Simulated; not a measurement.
**Run report: GeH4Br (charge −1), geometry relaxation**

GeH4Br, charge −1, computed with RKS PBE-D4/def2-SVPD.

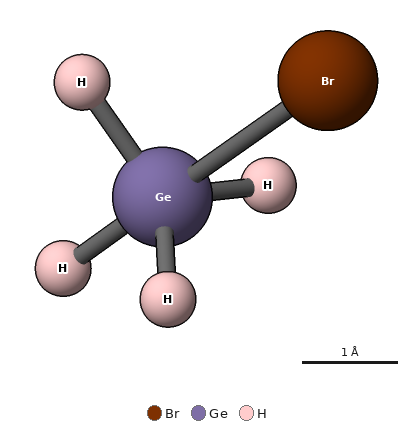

Figure 1. The input geometry (ball-and-stick view, seen at a tilt). Sticks mark near contacts.

Input
```yaml
crystal:
  periodic: [false, false, false]
  atoms:
    - {symbol: Br, position_ang: [-0.439800, -1.186200, -2.064400]}
    - {symbol: Ge, position_ang: [0.046500, 0.129900, 0.223200]}
    - {symbol: H, position_ang: [0.338200, 0.936600, 1.597500]}
    - {symbol: H, position_ang: [1.450300, 0.127900, -0.283000]}
    - {symbol: H, position_ang: [-0.927800, 1.111200, -0.340600]}
    - {symbol: H, position_ang: [-0.467500, -1.119500, 0.867300]}
basis:
  gaussian: {orbitals: def2-SVPD}
total_charge: -1
hamiltonian: {xc: pbe, dispersion: d4}
relax: {f_tol: 0.03, max_steps: 250}
```

Run on 4 threads of Arm Neoverse V2, 23 GiB of memory available, shared host.

Run as:
```bash
dft run in.yaml --threads 4 --pin off --events-out ev --progress --plain --max-ram 9574MiB
```

The program's output
```
Functional definition: PBE
  name "PBE"
  cite "Perdew, Burke & Ernzerhof, Phys. Rev. Lett. 77, 3865 (1996) doi:10.1103/PhysRevLett.77.3865"
  parent pbe
  parameter kappa = 0.804
  parameter beta = 0.06672455060314922
  exchange = pbe_x(kappa = kappa, mu = beta*pi^2/3)
  correlation = pbe_c(beta = beta)
1104 factors; their error is unknown
mean field evaluation 1: about -126594.9189 eV, gradient 3.4e1 eV
mean field evaluation 2: about -126594.0908 eV, gradient 4.2e1 eV
mean field evaluation 4: about -126596.3992 eV, gradient 6.8e-1 eV
mean field evaluation 8: about -126596.3640 eV, gradient 3.9e-2 eV
mean field -126596.36405253 eV, -4652.3305688328 hartree, gradient 2.3e-5 eV, S^2 0.000000; 0 other end points of the search recorded, 0 dependent functions left out
the calculation of the forces begins
reference -126596.36409793 eV, -4652.3305705013 hartree; 36, 36 occupied and 75, 75 virtual orbitals, 1104 factors
relax step   1: F+E_penalty+E_count = -126596.47959839 eV  Δ(F+E_penalty+E_count) = +0.000e0 eV  max|allowed force component| = 1.178e0 eV/Å  Δτ_max = 0.0000 Å  (24 SCF iters, accepted)
these checks for a lower state are left out or cut short: starts, cluster_reference, orbital_swaps, neighbouring_geometries, increment
1104 factors; their error is unknown
mean field evaluation 16: about -126596.6007 eV, gradient 1.5e1 eV
mean field -126596.65383412 eV, -4652.3412181100 hartree, gradient 3.5e-5 eV, S^2 0.000000; 0 other end points of the search recorded, 0 dependent functions left out
the calculation of the forces begins
reference -126596.65387940 eV, -4652.3412197740 hartree; 36, 36 occupied and 75, 75 virtual orbitals, 1104 factors
relax step   2: F+E_penalty+E_count = -126596.76295185 eV  Δ(F+E_penalty+E_count) = -2.834e-1 eV  max|allowed force component| = 7.991e-1 eV/Å  Δτ_max = 0.1917 Å  (29 SCF iters, accepted)
these checks for a lower state are left out or cut short: starts, cluster_reference, orbital_swaps, neighbouring_geometries, increment
1104 factors; their error is unknown
mean field -126596.74363517 eV, -4652.3445182375 hartree, gradient 4.4e-5 eV, S^2 0.000000; 0 other end points of the search recorded, 0 dependent functions left out
the calculation of the forces begins
reference -126596.74367969 eV, -4652.3445198738 hartree; 36, 36 occupied and 75, 75 virtual orbitals, 1104 factors
relax step   3: F+E_penalty+E_count = -126596.84491328 eV  Δ(F+E_penalty+E_count) = -8.196e-2 eV  max|allowed force component| = 3.999e-1 eV/Å  Δτ_max = 0.1671 Å  (29 SCF iters, accepted)
these checks for a lower state are left out or cut short: starts, cluster_reference, orbital_swaps, neighbouring_geometries, increment
1104 factors; their error is unknown
mean field evaluation 32: about -126596.7650 eV, gradient 4.9e-5 eV
mean field -126596.76498226 eV, -4652.3453027289 hartree, gradient 4.9e-5 eV, S^2 0.000000; 0 other end points of the search recorded, 0 dependent functions left out
the calculation of the forces begins
reference -126596.76502670 eV, -4652.3453043619 hartree; 36, 36 occupied and 75, 75 virtual orbitals, 1104 factors
relax step   4: F+E_penalty+E_count = -126596.86343289 eV  Δ(F+E_penalty+E_count) = -1.852e-2 eV  max|allowed force component| = 9.831e-2 eV/Å  Δτ_max = 0.1000 Å  (24 SCF iters, accepted)
these checks for a lower state are left out or cut short: starts, cluster_reference, orbital_swaps, neighbouring_geometries, increment
1104 factors; their error is unknown
mean field -126596.76695155 eV, -4652.3453750987 hartree, gradient 4.1e-5 eV, S^2 0.000000; 0 other end points of the search recorded, 0 dependent functions left out
the calculation of the forces begins
reference -126596.76699598 eV, -4652.3453767317 hartree; 36, 36 occupied and 75, 75 virtual orbitals, 1104 factors
relax step   5: F+E_penalty+E_count = -126596.86463864 eV  Δ(F+E_penalty+E_count) = -1.206e-3 eV  max|allowed force component| = 7.862e-3 eV/Å  Δτ_max = 0.0269 Å  (24 SCF iters, accepted)
```

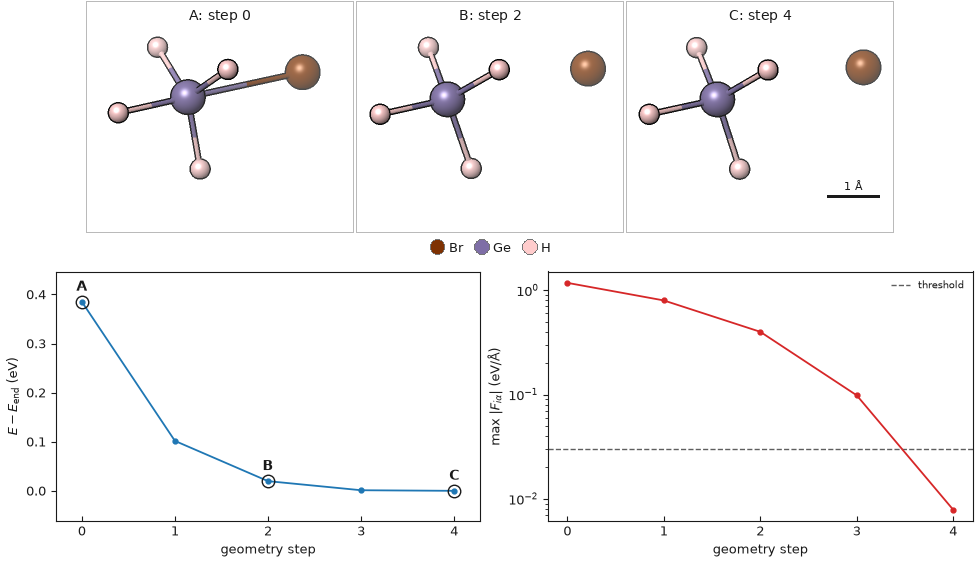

Figure 2. Frames of the relaxation (ball-and-stick view, seen at a tilt) above the curves, on which the letters mark them (the first geometry is step 0 here and step 1 in the log).

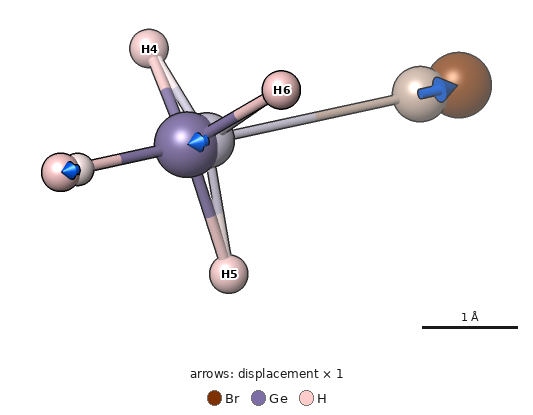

Figure 3. Start (faint) and end (solid) with the displacements as blue arrows, at true length (ball-and-stick view, seen at a tilt). The two geometries are laid on each other by the best rigid fit. The atom that moves furthest after the best rigid fit is Br1 (0.48 Å). By element the largest moves are Br 0.48 Å, Ge 0.25 Å, H 0.21 Å. Among the contacts that change: Br1–Ge2 2.684 → 3.411 Å, Ge2–H4 1.492 → 1.540 Å, Ge2–H6 1.497 → 1.540 Å, Ge2–H3 1.620 → 1.587 Å. Among the angles that change: H3–Ge2–H5 96.3° → 105.4°, H3–Ge2–H4 96.8° → 105.4°, H4–Ge2–H5 119.1° → 113.2°. After 4 geometry steps the energy has fallen by 0.385 eV. The largest force component goes from 1.2 to 0.0079 eV/Å. (Atoms are counted from 1 in the order of the input.)

```
1104 factors; their error is unknown
mean field -126596.76695155 eV, -4652.3453750987 hartree, gradient 4.1e-5 eV, S^2 0.000000; 1 other end points of the search recorded, 0 dependent functions left out
the calculation of the forces begins
reference -126596.76699598 eV, -4652.3453767317 hartree; 36, 36 occupied and 75, 75 virtual orbitals, 1104 factors
Total energy: -126596.86468308 eV, -4652.3489666663 hartree
Atom 0 at    -0.528260    -1.433029    -2.468555 Å, force    -0.001752    -0.004589    -0.007862 eV/Å
Atom 1 at     0.092417     0.251057     0.432346 Å, force     0.001791     0.002345     0.005658 eV/Å
Atom 2 at     0.381761     1.034468     1.782042 Å, force    -0.001840    -0.001396    -0.004068 eV/Å
Atom 3 at     1.455105     0.144187    -0.277972 Å, force     0.001239     0.000909     0.001426 eV/Å
Atom 4 at    -0.925641     1.116930    -0.333678 Å, force     0.000256     0.002114     0.002753 eV/Å
Atom 5 at    -0.475481    -1.113713     0.865817 Å, force     0.000306     0.000617     0.002092 eV/Å
Dipole moment:     0.209769     0.569467     0.980761 e Å
```

Trajectory as extended XYZ (Å, eV, eV/Å), 5 frames, from step=1 to step=5
```
6
Properties=species:S:1:pos:R:3:forces:R:3 step=1 energy=-126596.47960
Br   -0.4398   -1.1862   -2.0644   -0.2328  -0.6207  -1.0572
Ge    0.0465    0.1299    0.2232    0.2168   0.6154   1.1784
H     0.3382    0.9366    1.5975    0.0761   0.1758   0.3093
H     1.4503    0.1279   -0.2830    0.9476   0.0016  -0.3712
H    -0.9278    1.1112   -0.3406   -0.6584   0.6245  -0.4125
H    -0.4675   -1.1195    0.8673   -0.3494  -0.7965   0.3532
6
Properties=species:S:1:pos:R:3:forces:R:3 step=2 energy=-126596.76295
Br   -0.4774   -1.2865   -2.2234   -0.0655  -0.1820  -0.3120
Ge    0.0617    0.1692    0.2893    0.1507   0.4198   0.7991
H     0.3627    0.9834    1.6880   -0.0555  -0.1270  -0.2196
H     1.4853    0.1411   -0.2847    0.0967  -0.0369  -0.1242
H    -0.9484    1.1347   -0.3486   -0.0790   0.0303  -0.1084
H    -0.4840   -1.1419    0.8794   -0.0476  -0.1042  -0.0349
6
Properties=species:S:1:pos:R:3:forces:R:3 step=3 energy=-126596.84491
Br   -0.5059   -1.3686   -2.3615   -0.0317  -0.0872  -0.1488
Ge    0.0929    0.2502    0.4320   -0.0829  -0.2303  -0.3999
H     0.3756    1.0261    1.7641    0.0574   0.1393   0.2430
H     1.4438    0.1247   -0.3071   -0.0071   0.0597   0.1135
H    -0.9278    1.0946   -0.3619    0.0351   0.0408   0.1051
H    -0.4788   -1.1271    0.8345    0.0291   0.0777   0.0870
6
Properties=species:S:1:pos:R:3:forces:R:3 step=4 energy=-126596.86343
Br   -0.5233   -1.4195   -2.4458   -0.0070  -0.0190  -0.0325
Ge    0.0926    0.2511    0.4327   -0.0211  -0.0569  -0.0983
H     0.3808    1.0331    1.7789    0.0092   0.0241   0.0415
H     1.4542    0.1399   -0.2850   -0.0274   0.0152   0.0386
H    -0.9274    1.1134   -0.3404    0.0284  -0.0078   0.0396
H    -0.4770   -1.1181    0.8596    0.0179   0.0444   0.0111
6
Properties=species:S:1:pos:R:3:forces:R:3 step=5 energy=-126596.86464
Br   -0.5283   -1.4330   -2.4686   -0.0018  -0.0046  -0.0079
Ge    0.0924    0.2511    0.4323    0.0018   0.0023   0.0057
H     0.3818    1.0345    1.7820   -0.0018  -0.0014  -0.0041
H     1.4551    0.1442   -0.2780    0.0012   0.0009   0.0014
H    -0.9256    1.1169   -0.3337    0.0003   0.0021   0.0028
H    -0.4755   -1.1137    0.8658    0.0003   0.0006   0.0021
```

Summary

| quantity | value |
| --- | --- |
| outcome | converged |
| total energy | −126596.8647 eV |
| mean-field energy | −126596.7670 eV |
| dispersion energy | −0.0977 eV |
| SCF solution under orbital rotations | stable |
| largest force (length of the vector) at the end | 0.009 eV/Å |
| wall time | 5 s (CPU time 18 s) |
| peak memory | 0.16 GiB |
